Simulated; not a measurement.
# BSi₂ (sextet): wave-function methods side by side, cc-pVDZ

Aim: climb from Hartree-Fock through coupled cluster and multireference methods for BSi₂ (sextet) at one geometry and basis, and see what each rung misses.

Computed with an electronic-structure code, Gaussian basis. Level: cc-pVDZ, core rule «outside noble gas», up to 11 orbitals frozen.

To be run: UHF; CCSD(T) on ROHF; CCSD(T) on UHF; BCCD(T) on ROHF; CISD as a restricted active space (open shells left free, so some higher excitations enter); CCSDT(Q) on ROHF; CCSDT(Q) on UHF; CASSCF and MRCISD+Q, 11 electrons in 11 orbitals; CASSCF and NEVPT2, 11 electrons in 11 orbitals.

20 further runs of the same task are left out: 9 that didn't finish, 11 set aside as unsound or not needed. Runs told in other sessions of the task aren't counted.

## (1) The system

The geometry is a PBE0/def2-TZVP stationary point (not a proven minimum) of the parent state, kept for this charge and spin.

3 atoms, charge 0, spin multiplicity 6.

Atoms are counted from 1 here; the program's logs count them from 0.

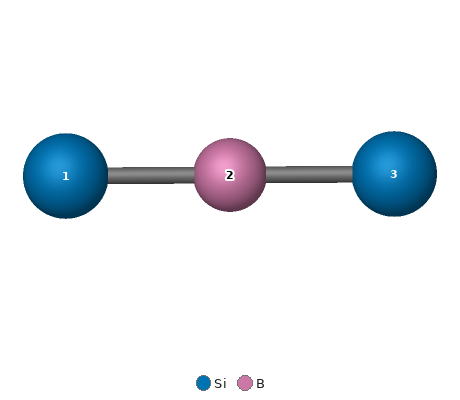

The structure; silicon blue, boron pink; atoms are numbered from 1 in the order of the file.

In the tables R marks a restricted open-shell determinant and U an unrestricted one; 'frontier' is the active space of 11 electrons in 11 orbitals; energies count from the table's Hartree-Fock row.

## (2) UHF

in.yaml reads:

```yaml
crystal:
  periodic: [false, false, false]
  atoms:
    - {symbol: Si, position_ang: [0.000000, 0.000000, 1.954501]}
    - {symbol: B, position_ang: [0.000000, 0.000000, 0.000000]}
    - {symbol: Si, position_ang: [0.000000, 0.000000, -1.954501]}
basis:
  gaussian: {orbitals: cc-pVDZ}
magnetization: {spin_polarized: true, initial_magnetization: 5}
hamiltonian: {xc: hf}
output: {orbitals: {seedname: orbitals}}
```

Command:

```sh
$ dft run in.yaml --threads 1 --pin off --events-out ev --progress --plain --max-ram 2393MiB
```

Log:

```text
Functional definition: HF
  name "HF"
  cite "Fock, Z. Phys. 61, 126 (1930) doi:10.1007/BF01340294"
  parent pbe
  exchange = exact_x
  correlation = 0
503 factors; integrals over basis functions are off by at most 9.8e-4 eV
mean field evaluation 1: about -16389.6159 eV, gradient 6.0e0 eV
mean field evaluation 2: about -16389.8102 eV, gradient 6.2e0 eV
mean field evaluation 4: about -16390.3349 eV, gradient 9.2e-1 eV
mean field evaluation 8: about -16390.3484 eV, gradient 9.4e-3 eV
mean field evaluation 16: about -16390.3485 eV, gradient 2.2e-3 eV
mean field evaluation 32: about -16390.7516 eV, gradient 1.3e-5 eV
mean field evaluation 64: about -16383.0776 eV, gradient 8.0e0 eV
mean field evaluation 96: about -16388.4002 eV, gradient 6.7e0 eV
mean field evaluation 128: about -16378.7695 eV, gradient 1.8e1 eV
mean field -16390.75159303 eV, -602.3490109934 hartree, gradient 3.5e-5 eV, S^2 8.768031; 5 other end points of the search recorded, 0 dependent functions left out
reference -16390.75159303 eV, -602.3490109934 hartree; 19, 14 occupied and 31, 36 virtual orbitals, 503 factors
Total energy: -16390.75159303 eV, -602.3490109934 hartree
```

Run time: 1.2 s. Hardware: 1 thread of Intel Xeon Platinum 8488C, shared host.

From the report: ⟨S²⟩ of the determinant 8.768 (pure sextet: 8.75).

## (3) CCSD(T) on ROHF

in.yaml, as its differences from that of step 2:

```diff
@@ -8,4 +8,3 @@
   gaussian: {orbitals: cc-pVDZ}
-magnetization: {spin_polarized: true, initial_magnetization: 5}
-hamiltonian: {xc: hf}
-output: {orbitals: {seedname: orbitals}}
+magnetization: {spin_polarized: false, initial_magnetization: 5}
+correlation: {method: ccsd_t, electrons: outside_noble_gas}
```

Launched as before.

Log, shortened:

```text
Functional definition: HF
  name "HF"
  cite "Fock, Z. Phys. 61, 126 (1930) doi:10.1007/BF01340294"
  parent pbe
[...]
503 factors; integrals over basis functions are off by at most 9.8e-4 eV
[...]
mean field -16390.64520317 eV, -602.3451012381 hartree, gradient 2.9e-6 eV, S^2 8.750000; 16 other end points of the search recorded, 0 dependent functions left out
[...]
determinant -16390.64520317 eV, -602.3451012381 hartree, with singles and doubles -16396.55865329 eV, -602.5624165219 hartree
determinant -16390.28170968 eV, -602.3317430987 hartree, with singles and doubles -16396.65992991 eV, -602.5661383688 hartree
determinant -16388.72524953 eV, -602.2745442431 hartree, with singles and doubles -16394.95108779 eV, -602.5033395794 hartree
determinant -16388.65206754 eV, -602.2718548547 hartree, with singles and doubles -16394.97566040 eV, -602.5042426059 hartree
[...]
determinant -16388.04140020 eV, -602.2494132440 hartree, with singles and doubles -16394.22262270 eV, -602.4765689811 hartree
determinant -16390.64520317 eV, -602.3451012381 hartree, with singles and doubles -16396.59060775 eV, -602.5635908264 hartree
determinant -16390.28170968 eV, -602.3317430987 hartree, with singles and doubles -16396.65955030 eV, -602.5661244184 hartree
11 core orbitals not correlated: weight in the atoms' cores, before any rotation towards them, 1.000 or more for the frozen orbitals, at most 0.000 for the correlated occupied ones
reference -16390.28170968 eV, -602.3317430987 hartree; 8, 3 occupied and 31, 36 virtual orbitals, 503 factors
second order -5.42947663 eV of doubles, -0.04545719 eV of singles
cycle   1  -6.01260249 eV  change   -7.8e-1 eV  update   9.7e-2
[...]
cycle  10  -6.37784047 eV  change   -3.0e-6 eV  update   6.8e-6
perturbative correction -0.42297361 eV, -0.0155439935 hartree
WARN: these amplitudes may be one of several solutions (largest doubles amplitude 0.14, level shift 0.85 eV)
Total energy: -16397.08252376 eV, -602.5816684063 hartree
```

It took 6.5 s on 1 thread of Intel Xeon Platinum 8488C, shared host.

From the report: correlation -6.8008 eV; T1 0.025; largest double amplitude 0.14. The report flags that the cluster equations may have other roots.

## (4) CCSD(T) on UHF

in.yaml, as its differences from that of step 3:

```diff
@@ -8,3 +8,3 @@
   gaussian: {orbitals: cc-pVDZ}
-magnetization: {spin_polarized: false, initial_magnetization: 5}
+magnetization: {spin_polarized: true, initial_magnetization: 5}
 correlation: {method: ccsd_t, electrons: outside_noble_gas}
```

The command is unchanged.

Log, shortened:

```text
Functional definition: HF
  name "HF"
  cite "Fock, Z. Phys. 61, 126 (1930) doi:10.1007/BF01340294"
  parent pbe
[...]
503 factors; integrals over basis functions are off by at most 9.8e-4 eV
[...]
mean field -16390.75159303 eV, -602.3490109934 hartree, gradient 3.1e-6 eV, S^2 8.768031; 15 other end points of the search recorded, 0 dependent functions left out
determinant -16390.75159303 eV, -602.3490109934 hartree, with singles and doubles -16396.55042380 eV, -602.5621140935 hartree
determinant -16390.34845089 eV, -602.3341957931 hartree, with singles and doubles -16396.66479126 eV, -602.5663170204 hartree
determinant -16389.57756103 eV, -602.3058661132 hartree, with singles and doubles -16394.99379380 eV, -602.5049089963 hartree
determinant -16388.52257986 eV, -602.2670962703 hartree, with singles and doubles -16395.09764150 eV, -602.5087253288 hartree
[...]
determinant -16387.27909233 eV, -602.2213989466 hartree, with singles and doubles -16393.68508148 eV, -602.4568147054 hartree
determinant -16390.75159303 eV, -602.3490109934 hartree, with singles and doubles -16396.58565649 eV, -602.5634088709 hartree
determinant -16390.34845089 eV, -602.3341957931 hartree, with singles and doubles -16396.66447267 eV, -602.5663053123 hartree
[...]
11 core orbitals not correlated: weight in the atoms' cores, before any rotation towards them, 1.000 or more for the frozen orbitals, at most 0.000 for the correlated occupied ones
reference -16390.34845089 eV, -602.3341957931 hartree; 8, 3 occupied and 31, 36 virtual orbitals, 503 factors
second order -5.36028638 eV of doubles, -0.00000000 eV of singles
cycle   1  -5.94630293 eV  change   -7.7e-1 eV  update   9.9e-2
[...]
cycle  10  -6.31601992 eV  change   -4.2e-6 eV  update   9.3e-6
perturbative correction -0.41855055 eV, -0.0153814491 hartree
WARN: these amplitudes may be one of several solutions (largest doubles amplitude 0.14, level shift 0.65 eV)
Total energy: -16397.08302137 eV, -602.5816866932 hartree
```

Wall time 6 s (1 thread of Intel Xeon Platinum 8488C, shared host).

From the report: ⟨S²⟩ of the determinant 8.757 (pure sextet: 8.75); correlation -6.7346 eV; T1 0.025; largest double amplitude 0.14. The report flags that the cluster equations may have other roots.

## (5) BCCD(T) on ROHF

in.yaml, as its differences from that of step 4:

```diff
@@ -8,3 +8,3 @@
   gaussian: {orbitals: cc-pVDZ}
-magnetization: {spin_polarized: true, initial_magnetization: 5}
-correlation: {method: ccsd_t, electrons: outside_noble_gas}
+magnetization: {spin_polarized: false, initial_magnetization: 5}
+correlation: {method: bccd_t, electrons: outside_noble_gas}
```

The command is unchanged.

Log, shortened:

```text
Functional definition: HF
  name "HF"
  cite "Fock, Z. Phys. 61, 126 (1930) doi:10.1007/BF01340294"
  parent pbe
[...]
503 factors; integrals over basis functions are off by at most 9.8e-4 eV
[...]
mean field -16390.64520317 eV, -602.3451012381 hartree, gradient 2.9e-6 eV, S^2 8.750000; 16 other end points of the search recorded, 0 dependent functions left out
[...]
determinant -16390.64520317 eV, -602.3451012381 hartree, with singles and doubles -16396.55865329 eV, -602.5624165219 hartree
determinant -16390.28170968 eV, -602.3317430987 hartree, with singles and doubles -16396.65992991 eV, -602.5661383688 hartree
determinant -16388.72524953 eV, -602.2745442431 hartree, with singles and doubles -16394.95108779 eV, -602.5033395794 hartree
determinant -16388.65206754 eV, -602.2718548547 hartree, with singles and doubles -16394.97566040 eV, -602.5042426059 hartree
[...]
determinant -16388.04140020 eV, -602.2494132440 hartree, with singles and doubles -16394.22262270 eV, -602.4765689811 hartree
determinant -16390.64520317 eV, -602.3451012381 hartree, with singles and doubles -16396.59060775 eV, -602.5635908264 hartree
determinant -16390.28170968 eV, -602.3317430987 hartree, with singles and doubles -16396.65955030 eV, -602.5661244184 hartree
11 core orbitals not correlated: weight in the atoms' cores, before any rotation towards them, 1.000 or more for the frozen orbitals, at most 0.000 for the correlated occupied ones
reference -16390.28170968 eV, -602.3317430987 hartree; 8, 3 occupied and 31, 36 virtual orbitals, 503 factors
second order -5.42947663 eV of doubles, -0.04545719 eV of singles
cycle   1  -6.36097126 eV  change    1.7e-2 eV  update   1.4e-2
[...]
cycle   8  -6.35861053 eV  change   -6.5e-7 eV  update   8.4e-6
perturbative correction -0.44009167 eV, -0.0161730705 hartree
WARN: these amplitudes may be one of several solutions (largest doubles amplitude 0.14, level shift 0.85 eV)
Total energy: -16397.08041188 eV, -602.5815907963 hartree
```

It took 6.5 s on 1 thread of Intel Xeon Platinum 8488C, shared host.

From the report: correlation -6.7987 eV; largest double amplitude 0.14. The report flags that the cluster equations may have other roots.

## (6) CISD as a restricted active space (open shells left free, so some higher excitations enter)

in.yaml, as its differences from that of step 5:

```diff
@@ -9,2 +9,2 @@
 magnetization: {spin_polarized: false, initial_magnetization: 5}
-correlation: {method: bccd_t, electrons: outside_noble_gas}
+correlation: {active_space: {ras: {orbitals: [3, 5, 31], electrons: 11, max_holes: 2, max_particles: 2}, fixed_orbitals: true}}
```

Launched as before.

Log, shortened:

```text
Functional definition: HF
  name "HF"
  cite "Fock, Z. Phys. 61, 126 (1930) doi:10.1007/BF01340294"
  parent pbe
[...]
503 factors; integrals over basis functions are off by at most 9.8e-4 eV
[...]
mean field -16390.64520317 eV, -602.3451012381 hartree, gradient 2.9e-6 eV, S^2 8.750000; 11 other end points of the search recorded, 0 dependent functions left out
reference -16390.64520317 eV, -602.3451012381 hartree; 19, 14 occupied and 31, 36 virtual orbitals, 503 factors
state -16396.08856141 eV, -602.5451409640 hartree
Total energy: -16396.08856141 eV, -602.5451409640 hartree
```

Wall time 8.5 s (1 thread of Intel Xeon Platinum 8488C, shared host).

From the report: 109,491 determinants.

(Part 1 of 2 ends here.)
